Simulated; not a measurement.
# HfClF₃: single points with varied inputs

Aim: run HfClF₃ under a spread of inputs, and see what each costs and gives.

Program: an electronic-structure code, Gaussian basis. Level of theory: the settings change from run to run. These are calculated values, not measurements.

## 1. The molecule

The geometry comes from an earlier relaxation with PBE0-D4 in a triple-zeta def2 set; it is a stationary point. Hf takes a core potential in def2 sets; no spin-orbit term is included.

SMILES `[F][Hf]([F])([F])[Cl]`, 5 atoms, charge 0, spin multiplicity 1.

Atoms are counted from 1 here; the program's logs count them from 0.

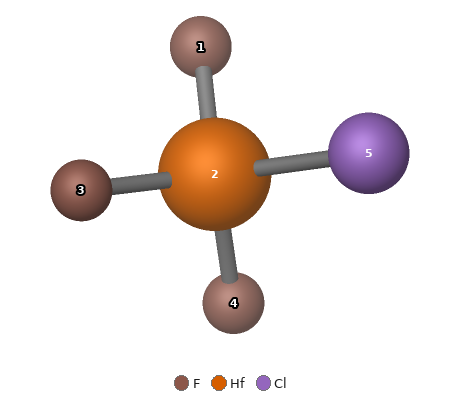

The structure; fluorine brown, hafnium orange, chlorine purple; atoms are numbered from 1 in the order of the file.

As a file:

```
F    -0.6719   -0.5155    1.7145
Hf    0.0159   -0.0913    0.0047
F     1.8280   -0.6265   -0.0747
F    -0.9614   -1.0481   -1.3014
Cl   -0.1605    2.2079   -0.3846
```

## 2. RPBE/ANO-RCC-VTZP

Options: atoms shaken by 0.15 Å, finite nuclei, D4 dispersion, high accuracy.

File in.yaml:

```yaml
crystal:
  periodic: [false, false, false]
  atoms:
    - {symbol: F, position_ang: [-0.580227, -0.256476, 1.946920]}
    - {symbol: Hf, position_ang: [-0.296152, -0.154259, 0.172627]}
    - {symbol: F, position_ang: [2.097284, -0.752011, -0.036849]}
    - {symbol: F, position_ang: [-1.169470, -0.818482, -1.407688]}
    - {symbol: Cl, position_ang: [-0.147559, 2.369201, -0.265477]}
basis:
  gaussian: {orbitals: ANO-RCC-VTZP, nuclear_model: gaussian}
hamiltonian: {xc: {name: RPBE}, dispersion: d4}
accuracy: high
output: {forces: true}
```

Launch:

```bash
dft run in.yaml --threads 4 --pin off --events-out ev --progress --plain --max-ram 10444MiB
```

What it wrote:

```text
Functional definition: RPBE
  name "RPBE"
  cite "Hammer, Hansen & Nørskov, Phys. Rev. B 59, 7413 (1999) doi:10.1103/PhysRevB.59.7413"
  cite "Perdew, Burke & Ernzerhof, Phys. Rev. Lett. 77, 3865 (1996) doi:10.1103/PhysRevLett.77.3865"
  parameter kappa = 0.804
  parameter beta = 0.06672455060314922
  exchange = rpbe_x(kappa = kappa, mu = beta*pi^2/3)
  correlation = pbe_c(beta = beta)
4232 factors; integrals over basis functions are off by at most 5.7e-9 eV
mean field evaluation 1: about -431033.8630 eV, gradient 1.0e2 eV
mean field evaluation 2: about -430560.7006 eV, gradient 4.5e2 eV
mean field evaluation 4: about -431042.2570 eV, gradient 5.1e1 eV
mean field evaluation 8: about -431045.8901 eV, gradient 1.9e0 eV
mean field evaluation 16: about -431045.8902 eV, gradient 2.3e-3 eV
mean field -431045.89016608 eV, -15840.6442902051 hartree, gradient 8.4e-8 eV, S^2 0.000000; 0 other end points of the search recorded, 0 dependent functions left out
the calculation of the forces begins
reference -431045.89017112 eV, -15840.6442903904 hartree; 58, 58 occupied and 170, 170 virtual orbitals, 4232 factors
Total energy: -431046.14950020 eV, -15840.6538205586 hartree
Relativity: scalar
Atom 0 at    -0.580227    -0.256476     1.946920 Å, force    -1.125610    -0.616459     2.787171 eV/Å
Atom 1 at    -0.296152    -0.154259     0.172627 Å, force     5.318786     2.485700    -4.570011 eV/Å
Atom 2 at     2.097284    -0.752011    -0.036849 Å, force    -3.668879     0.724432     0.341044 eV/Å
Atom 3 at    -1.169470    -0.818482    -1.407688 Å, force    -0.220294    -0.160208     0.964901 eV/Å
Atom 4 at    -0.147559     2.369201    -0.265477 Å, force    -0.304003    -2.433466     0.476895 eV/Å
Dipole moment:    -0.863313    -0.242381     0.286447 e Å
```

Run time: 3.9 min. Hardware: 4 threads of Arm Neoverse V1, shared host; peak memory 1.7 GiB.

Largest force 7.440 eV/Å, dipole 4.52 D.

## 3. r2SCAN50/def2-SVPD

Set apart from the defaults: atoms shaken by 0.08 Å.

File in.yaml:

```yaml
crystal:
  periodic: [false, false, false]
  atoms:
    - {symbol: F, position_ang: [-0.714933, -0.482047, 1.750358]}
    - {symbol: Hf, position_ang: [0.166748, -0.002837, 0.003457]}
    - {symbol: F, position_ang: [1.912711, -0.581411, -0.186622]}
    - {symbol: F, position_ang: [-1.018527, -0.981274, -1.340780]}
    - {symbol: Cl, position_ang: [-0.261493, 2.161576, -0.493706]}
basis:
  gaussian: {orbitals: def2-SVPD}
hamiltonian: {xc: {name: r2SCAN50}}
```

Launched as before.

What it wrote:

```text
Functional definition: r2SCAN50
  name "r2SCAN50"
  cite "Bursch, Neugebauer, Ehlert & Grimme, J. Chem. Phys. 156, 134105 (2022) doi:10.1063/5.0086040"
  cite "Furness, Kaplan, Ning, Perdew & Sun, J. Phys. Chem. Lett. 11, 8208 (2020) doi:10.1021/acs.jpclett.0c02405"
  cite "Furness, Kaplan, Ning, Perdew & Sun, J. Phys. Chem. Lett. 11, 9248 (2020) doi:10.1021/acs.jpclett.0c03077"
  parent r2scan
  parameter a = 0.5
  parameter k0 = 0.174
  parameter k1 = 0.065
  parameter a1 = 4.9479
  exchange = (1 - a)*r2scan_x(k0 = k0, k1 = k1, a1 = a1) + a*exact_x
  correlation = r2scan_c
1285 factors; their error is unknown
mean field evaluation 1: about -21963.5317 eV, gradient 6.1e1 eV
mean field evaluation 2: about -21953.2987 eV, gradient 1.0e2 eV
mean field evaluation 4: about -21970.0062 eV, gradient 2.9e0 eV
mean field evaluation 8: about -21970.5324 eV, gradient 5.1e-2 eV
mean field -21970.53244057 eV, -807.4021750291 hartree, gradient 5.8e-5 eV, S^2 0.000000; 0 other end points of the search recorded, 0 dependent functions left out
reference -21970.53245211 eV, -807.4021754533 hartree; 28, 28 occupied and 103, 103 virtual orbitals, 1285 factors
Total energy: -21970.53245211 eV, -807.4021754533 hartree
```

Wall time 3 s (4 threads of Arm Neoverse V1, shared host).

## 4. PBE0-DH/def2-TZVPD

This run has a point charge of -1.00 e beside it.

File in.yaml:

```yaml
crystal:
  periodic: [false, false, false]
  atoms:
    - {symbol: F, position_ang: [-0.671888, -0.515514, 1.714542]}
    - {symbol: Hf, position_ang: [0.015857, -0.091310, 0.004723]}
    - {symbol: F, position_ang: [1.827954, -0.626510, -0.074747]}
    - {symbol: F, position_ang: [-0.961433, -1.048142, -1.301352]}
    - {symbol: Cl, position_ang: [-0.160490, 2.207877, -0.384566]}
basis:
  gaussian: {orbitals: def2-TZVPD, point_charges: [{charge: -1.00, position_ang: [5.477, -0.451, -0.089]}]}
hamiltonian: {xc: {name: PBE0-DH}}
```

The command is unchanged.

What it wrote:

```text
Functional definition: PBE0-DH
  name "PBE0-DH"
  cite "Brémond & Adamo, J. Chem. Phys. 135, 024106 (2011) doi:10.1063/1.3604569"
  cite "Perdew, Burke & Ernzerhof, Phys. Rev. Lett. 77, 3865 (1996) doi:10.1103/PhysRevLett.77.3865"
  parameter a = 1/2
  parameter c = 1/8
  exchange = (1 - a)*pbe_x + a*exact_x
  correlation = (1 - c)*pbe_c + c*(mp2_os + mp2_ss)
1418 factors; integrals over basis functions are off by at most 1.1e-3 eV
mean field evaluation 1: about -21968.5113 eV, gradient 6.2e1 eV
mean field evaluation 2: about -21968.5739 eV, gradient 6.2e1 eV
mean field evaluation 4: about -21974.4558 eV, gradient 4.2e0 eV
mean field evaluation 8: about -21974.5036 eV, gradient 7.9e-1 eV
mean field evaluation 16: about -21974.5045 eV, gradient 2.9e-4 eV
mean field -21974.50453169 eV, -807.5481466855 hartree, gradient 4.0e-6 eV, S^2 0.000000; 0 other end points of the search recorded, 0 dependent functions left out
8 core orbitals not correlated: weight in the atoms' cores, before any rotation towards them, 1.000 or more for the frozen orbitals, at most 0.000 for the correlated occupied ones
reference -21974.50456889 eV, -807.5481480527 hartree; 20, 20 occupied and 181, 181 virtual orbitals, 1418 factors
second order -40.78496324 eV of doubles, -0.00000000 eV of singles
Total energy: -21979.60268930 eV, -807.7355005220 hartree
```

It took 5.5 s on 4 threads of Arm Neoverse V1, shared host; peak memory 0.53 GiB.

## 5. rPW86-PBE/def2-TZVP

This run has atoms shaken by 0.15 Å, a grid of angular degree 47, a point charge of 0.50 e beside it.

File in.yaml:

```yaml
crystal:
  periodic: [false, false, false]
  atoms:
    - {symbol: F, position_ang: [-0.617460, -0.438074, 1.681493]}
    - {symbol: Hf, position_ang: [0.041110, 0.035865, 0.131106]}
    - {symbol: F, position_ang: [2.026929, -0.569050, -0.122811]}
    - {symbol: F, position_ang: [-0.818068, -0.958431, -1.379338]}
    - {symbol: Cl, position_ang: [-0.103635, 1.926144, -0.559281]}
basis:
  gaussian: {orbitals: def2-TZVP, final_grid: {core_spheres: 20, valence_spheres: 16, degree: 47}, point_charges: [{charge: 0.50, position_ang: [6.191, 0.801, 0.695]}]}
hamiltonian: {xc: {name: rPW86-PBE}}
output: {forces: true}
```

Launched as before.

What it wrote:

```text
Functional definition: rPW86-PBE
  name "rPW86-PBE"
  cite "Murray, Lee & Langreth, J. Chem. Theory Comput. 5, 2754 (2009) doi:10.1021/ct900365q"
  cite "Perdew, Burke & Ernzerhof, Phys. Rev. Lett. 77, 3865 (1996) doi:10.1103/PhysRevLett.77.3865"
  parent pbe
  exchange = rpw86_x
  correlation = pbe_c
1069 factors; their error is unknown
mean field evaluation 1: about -22009.1145 eV, gradient 7.6e1 eV
mean field evaluation 2: about -21893.3550 eV, gradient 2.8e2 eV
mean field evaluation 4: about -22016.5462 eV, gradient 2.6e1 eV
mean field evaluation 8: about -22017.5049 eV, gradient 2.7e-1 eV
mean field evaluation 16: about -22017.4967 eV, gradient 1.2e-3 eV
mean field -22017.49673633 eV, -809.1280810647 hartree, gradient 4.4e-5 eV, S^2 0.000000; 0 other end points of the search recorded, 0 dependent functions left out
the calculation of the forces begins
reference -22017.49684515 eV, -809.1280850640 hartree; 28, 28 occupied and 142, 142 virtual orbitals, 1069 factors
Total energy: -22017.49684515 eV, -809.1280850640 hartree
Atom 0 at    -0.617460    -0.438074     1.681493 Å, force    -2.770177    -1.398488     6.289025 eV/Å
Atom 1 at     0.041110     0.035865     0.131106 Å, force     5.248524   -10.267285    -5.167097 eV/Å
Atom 2 at     2.026929    -0.569050    -0.122811 Å, force    -1.926692     0.853238     0.606129 eV/Å
Atom 3 at    -0.818068    -0.958431    -1.379338 Å, force     0.384148     0.654563     1.331729 eV/Å
Atom 4 at    -0.103635     1.926144    -0.559281 Å, force    -0.900595    10.192218    -3.036822 eV/Å
Dipole moment:    -0.382604     0.477669     0.370195 e Å
```

It took 2.8 s on 4 threads of Arm Neoverse V1, shared host.

Largest force 12.636 eV/Å, dipole 3.44 D.

## 6. B97/def2-TZVPP

Set apart from the defaults: high accuracy, the search for lower states set to full.

File in.yaml:

```yaml
crystal:
  periodic: [false, false, false]
  atoms:
    - {symbol: F, position_ang: [-0.671888, -0.515514, 1.714542]}
    - {symbol: Hf, position_ang: [0.015857, -0.091310, 0.004723]}
    - {symbol: F, position_ang: [1.827954, -0.626510, -0.074747]}
    - {symbol: F, position_ang: [-0.961433, -1.048142, -1.301352]}
    - {symbol: Cl, position_ang: [-0.160490, 2.207877, -0.384566]}
basis:
  gaussian: {orbitals: def2-TZVPP}
hamiltonian: {xc: {name: B97}}
accuracy: high
scf: {lower_state_search: full}
```

Same command.

What it wrote:

```text
Functional definition: B97
  name "B97"
  cite "Becke, J. Chem. Phys. 107, 8554 (1997) doi:10.1063/1.475007"
  parameter cx = 0.1943
  parameter cx0 = 0.8094
  parameter cx1 = 0.5073
  parameter cx2 = 0.7481
  parameter css0 = 0.1737
  parameter css1 = 2.3487
  parameter css2 = -2.4868
  parameter cos0 = 0.9454
  parameter cos1 = 0.7471
  parameter cos2 = -4.5961
  exchange = spin_sum(e_x_unif_s*poly(b97_u_x, cx0, cx1, cx2)) + cx*exact_x
  correlation = spin_sum(e_c_pw_same_spin*poly(b97_u_same, css0, css1, css2))
      + integral(e_c_pw_opposite_spin*poly(b97_u_opposite, cos0, cos1, cos2))
3077 factors; integrals over basis functions are off by at most 1.2e-6 eV
mean field evaluation 1: about -21982.4729 eV, gradient 6.8e1 eV
mean field evaluation 2: about -21982.5432 eV, gradient 6.8e1 eV
mean field evaluation 4: about -21989.1625 eV, gradient 1.0e1 eV
mean field evaluation 8: about -21989.3949 eV, gradient 8.3e-1 eV
mean field evaluation 16: about -21989.3963 eV, gradient 3.1e-4 eV
mean field evaluation 32: about -21989.2741 eV, gradient 4.5e0 eV
mean field evaluation 64: about -21989.3963 eV, gradient 1.1e-2 eV
mean field evaluation 96: about -21989.3963 eV, gradient 3.7e-5 eV
mean field -21989.39629687 eV, -808.0954089617 hartree, gradient 3.1e-8 eV, S^2 0.000000; 3 other end points of the search recorded, 0 dependent functions left out
reference -21989.39630003 eV, -808.0954090780 hartree; 28, 28 occupied and 163, 163 virtual orbitals, 3077 factors
Total energy: -21989.39630003 eV, -808.0954090780 hartree
```

Wall time 43 s (4 threads of Arm Neoverse V1, shared host); peak memory 1.2 GiB.

## 7. PBEsol/ANO-RCC-VTZP

in.yaml: that of step 6 with these lines changed.

```diff
@@ -9,5 +9,4 @@
 basis:
-  gaussian: {orbitals: def2-TZVPP}
-hamiltonian: {xc: {name: B97}}
-accuracy: high
-scf: {lower_state_search: full}
+  gaussian: {orbitals: ANO-RCC-VTZP}
+hamiltonian: {xc: {name: PBEsol}}
+output: {forces: true}
```

The command is unchanged.

What it wrote:

```text
Functional definition: PBEsol
  name "PBEsol"
  cite "Perdew et al., Phys. Rev. Lett. 100, 136406 (2008) doi:10.1103/PhysRevLett.100.136406"
  cite "Perdew, Burke & Ernzerhof, Phys. Rev. Lett. 77, 3865 (1996) doi:10.1103/PhysRevLett.77.3865"
  parent pbesol
  exchange = pbesol_x
  correlation = pbesol_c
1923 factors; their error is unknown
mean field evaluation 1: about -430889.9513 eV, gradient 9.5e1 eV
mean field evaluation 2: about -430780.9662 eV, gradient 3.3e2 eV
mean field evaluation 4: about -430897.4802 eV, gradient 1.9e1 eV
mean field evaluation 8: about -430898.0112 eV, gradient 1.4e-1 eV
mean field evaluation 16: about -430897.9975 eV, gradient 7.3e-4 eV
mean field -430897.99746605 eV, -15835.2093337245 hartree, gradient 2.4e-5 eV, S^2 0.000000; 0 other end points of the search recorded, 0 dependent functions left out
the calculation of the forces begins
reference -430897.99753181 eV, -15835.2093361412 hartree; 58, 58 occupied and 170, 170 virtual orbitals, 1923 factors
Total energy: -430897.99753181 eV, -15835.2093361412 hartree
Relativity: scalar
Atom 0 at    -0.671888    -0.515514     1.714542 Å, force     0.180220     0.103092    -0.445297 eV/Å
Atom 1 at     0.015857    -0.091310     0.004723 Å, force    -0.001489     0.018861    -0.003106 eV/Å
Atom 2 at     1.827954    -0.626510    -0.074747 Å, force    -0.472646     0.132073     0.022021 eV/Å
Atom 3 at    -0.961433    -1.048142    -1.301352 Å, force     0.255845     0.242198     0.342389 eV/Å
Atom 4 at    -0.160490     2.207877    -0.384566 Å, force     0.038070    -0.496224     0.083994 eV/Å
Dipole moment:    -0.001429     0.018243    -0.003026 e Å
```

Run time: 9.5 s. Hardware: 4 threads of Arm Neoverse V1, shared host; peak memory 0.67 GiB.

Largest force 0.505 eV/Å, dipole 0.09 D.

## 8. PBEsol/def2-TZVPD

This run has atoms shaken by 0.08 Å, finite nuclei, D3(BJ) with three-body dispersion.

File in.yaml:

```yaml
crystal:
  periodic: [false, false, false]
  atoms:
    - {symbol: F, position_ang: [-0.618345, -0.574811, 1.669536]}
    - {symbol: Hf, position_ang: [-0.015331, -0.006069, 0.113535]}
    - {symbol: F, position_ang: [1.884653, -0.752062, -0.032152]}
    - {symbol: F, position_ang: [-1.017457, -0.980723, -1.362029]}
    - {symbol: Cl, position_ang: [-0.191393, 2.205993, -0.521586]}
basis:
  gaussian: {orbitals: def2-TZVPD, nuclear_model: gaussian}
hamiltonian: {xc: {name: PBEsol}, dispersion: d3bjatm}
```

The command is unchanged.

What it wrote:

```text
Functional definition: PBEsol
  name "PBEsol"
  cite "Perdew et al., Phys. Rev. Lett. 100, 136406 (2008) doi:10.1103/PhysRevLett.100.136406"
  cite "Perdew, Burke & Ernzerhof, Phys. Rev. Lett. 77, 3865 (1996) doi:10.1103/PhysRevLett.77.3865"
  parent pbesol
  exchange = pbesol_x
  correlation = pbesol_c
1238 factors; their error is unknown
mean field evaluation 1: about -21929.1395 eV, gradient 6.7e1 eV
mean field evaluation 2: about -21817.8896 eV, gradient 2.7e2 eV
mean field evaluation 4: about -21934.9908 eV, gradient 2.5e1 eV
mean field evaluation 8: about -21935.8858 eV, gradient 3.2e-1 eV
mean field evaluation 16: about -21935.8769 eV, gradient 1.4e-4 eV
mean field -21935.87693605 eV, -806.1286087284 hartree, gradient 1.9e-5 eV, S^2 0.000000; 0 other end points of the search recorded, 0 dependent functions left out
reference -21935.87700809 eV, -806.1286113757 hartree; 28, 28 occupied and 181, 181 virtual orbitals, 1238 factors
Total energy: -21935.91775155 eV, -806.1301086704 hartree
```

It took 2.1 s on 4 threads of Arm Neoverse V1, shared host.

## 9. LC-wPBE/def2-TZVPD

Set apart from the defaults: a point charge of -1.00 e beside it, high accuracy, the search for lower states set to off.

File in.yaml:

```yaml
crystal:
  periodic: [false, false, false]
  atoms:
    - {symbol: F, position_ang: [-0.671888, -0.515514, 1.714542]}
    - {symbol: Hf, position_ang: [0.015857, -0.091310, 0.004723]}
    - {symbol: F, position_ang: [1.827954, -0.626510, -0.074747]}
    - {symbol: F, position_ang: [-0.961433, -1.048142, -1.301352]}
    - {symbol: Cl, position_ang: [-0.160490, 2.207877, -0.384566]}
basis:
  gaussian: {orbitals: def2-TZVPD, point_charges: [{charge: -1.00, position_ang: [4.605, 0.400, 0.213]}]}
hamiltonian: {xc: {name: LC-wPBE}}
accuracy: high
scf: {lower_state_search: off}
output: {forces: true}
```

Launched as before.

What it wrote:

```text
Functional definition: LC-wPBE
  name "LC-wPBE"
  cite "Vydrov & Scuseria, J. Chem. Phys. 125, 234109 (2006) doi:10.1063/1.2409292"
  cite "Heyd & Scuseria, J. Chem. Phys. 120, 7274 (2004) doi:10.1063/1.1668634"
  cite "Ernzerhof & Perdew, J. Chem. Phys. 109, 3313 (1998) doi:10.1063/1.476928"
  cite "Perdew, Burke & Ernzerhof, Phys. Rev. Lett. 77, 3865 (1996) doi:10.1103/PhysRevLett.77.3865"
  parent pbe
  parameter omega = 0.4/bohr
  exchange = pbe_x_sr(omega) + exact_x_lr(omega)
  correlation = pbe_c
these checks for a lower state are left out or cut short: stability, starts, cluster_reference, orbital_swaps, neighbouring_geometries, increment
3286 factors; integrals over basis functions are off by at most 1.1e-6 eV
823 factors; integrals over basis functions are off by at most 1.3e-7 eV
mean field evaluation 1: about -21979.1591 eV, gradient 6.8e1 eV
mean field evaluation 2: about -21971.7765 eV, gradient 1.1e2 eV
mean field evaluation 4: about -21986.3927 eV, gradient 3.0e0 eV
mean field evaluation 8: about -21986.4094 eV, gradient 4.4e-2 eV
mean field evaluation 16: about -21986.4094 eV, gradient 4.1e-5 eV
mean field -21986.40941835 eV, -807.9856432007 hartree, gradient 1.5e-8 eV, S^2 0.000000; 0 other end points of the search recorded, 0 dependent functions left out
the calculation of the forces begins
reference -21986.40941835 eV, -807.9856432007 hartree; 28, 28 occupied and 181, 181 virtual orbitals, 3286 factors
Total energy: -21986.40941835 eV, -807.9856432007 hartree
Atom 0 at    -0.671888    -0.515514     1.714542 Å, force    -0.311903    -0.134043     0.399567 eV/Å
Atom 1 at     0.015857    -0.091310     0.004723 Å, force     2.004240     0.152075     0.006168 eV/Å
Atom 2 at     1.827954    -0.626510    -0.074747 Å, force    -1.048553     0.021886    -0.022038 eV/Å
Atom 3 at    -0.961433    -1.048142    -1.301352 Å, force    -0.380822    -0.285004    -0.350334 eV/Å
Atom 4 at    -0.160490     2.207877    -0.384566 Å, force    -0.191248     0.199808    -0.048765 eV/Å
Dipole moment:     0.316385    -0.053783     0.023415 e Å
Checks for a lower state left out: stability, starts, cluster_reference, orbital_swaps, neighbouring_geometries, increment
```

It took 11 s on 4 threads of Arm Neoverse V1, shared host; peak memory 0.95 GiB.

Largest force 2.010 eV/Å, dipole 1.55 D.

## 10. HF/def2-TZVPD

in.yaml: that of step 9 with these lines changed.

```diff
@@ -9,6 +9,3 @@
 basis:
-  gaussian: {orbitals: def2-TZVPD, point_charges: [{charge: -1.00, position_ang: [4.605, 0.400, 0.213]}]}
-hamiltonian: {xc: {name: LC-wPBE}}
-accuracy: high
-scf: {lower_state_search: off}
-output: {forces: true}
+  gaussian: {orbitals: def2-TZVPD}
+hamiltonian: {xc: {name: HF}}
```

Same command.

What it wrote:

```text
Functional definition: HF
  name "HF"
  cite "Fock, Z. Phys. 61, 126 (1930) doi:10.1007/BF01340294"
  parent pbe
  exchange = exact_x
  correlation = 0
1560 factors; their error is unknown
mean field evaluation 1: about -21921.4659 eV, gradient 5.6e1 eV
mean field evaluation 2: about -21923.6946 eV, gradient 4.7e1 eV
mean field evaluation 4: about -21926.6457 eV, gradient 5.6e-1 eV
mean field evaluation 8: about -21926.9242 eV, gradient 3.8e-1 eV
mean field -21926.92429238 eV, -805.7996051419 hartree, gradient 2.1e-5 eV, S^2 0.000000; 0 other end points of the search recorded, 0 dependent functions left out
reference -21926.92429238 eV, -805.7996051419 hartree; 28, 28 occupied and 181, 181 virtual orbitals, 1560 factors
Total energy: -21926.92429238 eV, -805.7996051419 hartree
```

Run time: 1.1 s. Hardware: 4 threads of Arm Neoverse V1, shared host; peak memory 0.43 GiB.

## 11. The runs in one table

| level | charge | multiplicity | geometry | functions | energy (eV) | time |
| --- | --- | --- | --- | --- | --- | --- |
| RPBE/ANO-RCC-VTZP | 0 | 1 | shaken | 228 | -431046.150 | 3.9 min |
| r2SCAN50/def2-SVPD | 0 | 1 | shaken | 131 | -21970.532 | 3 s |
| PBE0-DH/def2-TZVPD | 0 | 1 | relaxed, point charge | 209 | -21979.603 | 5.5 s |
| rPW86-PBE/def2-TZVP | 0 | 1 | shaken, point charge | 170 | -22017.497 | 2.8 s |
| B97/def2-TZVPP | 0 | 1 | relaxed | 191 | -21989.396 | 43 s |
| PBEsol/ANO-RCC-VTZP | 0 | 1 | relaxed | 228 | -430897.998 | 9.5 s |
| PBEsol/def2-TZVPD | 0 | 1 | shaken | 209 | -21935.918 | 2.1 s |
| LC-wPBE/def2-TZVPD | 0 | 1 | relaxed, point charge | 209 | -21986.409 | 11 s |
| HF/def2-TZVPD | 0 | 1 | relaxed | 209 | -21926.924 | 1.1 s |

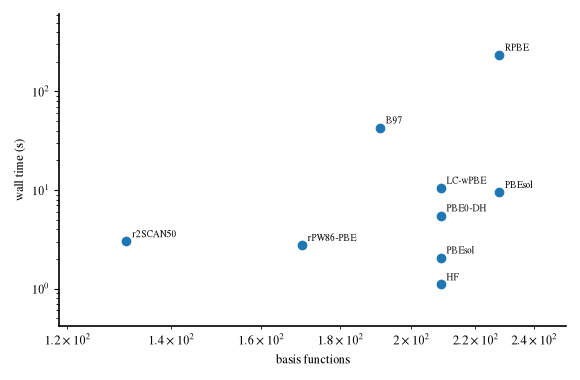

Wall time against the number of basis functions (shared host).

## 12. Results

| quantity | value |
| --- | --- |
| runs | 9 |
| quickest | HF/def2-TZVPD, 1.1 s |
| slowest | RPBE/ANO-RCC-VTZP, 3.9 min |
| spread of total energies, same state and geometry | 408971.1 eV |

In words: RPBE/ANO-RCC-VTZP took 214 times as long as HF/def2-TZVPD. The jobs differ in tasks and options as well as level. Total energies at one charge and spin differ by 408971 eV between levels, so only differences within one level mean anything. Some of these runs are scalar-relativistic and others not, which shifts the totals of all-electron atoms past neon by eV; core potentials, where a basis has them, take the core out of the total altogether. At the PBE0-D4/def2-TZVP geometry and in the same state, runs without warnings or point charges leave forces up to 0.50 eV/Å (PBEsol/ANO-RCC-VTZP), against 7.4 eV/Å where the atoms were moved.
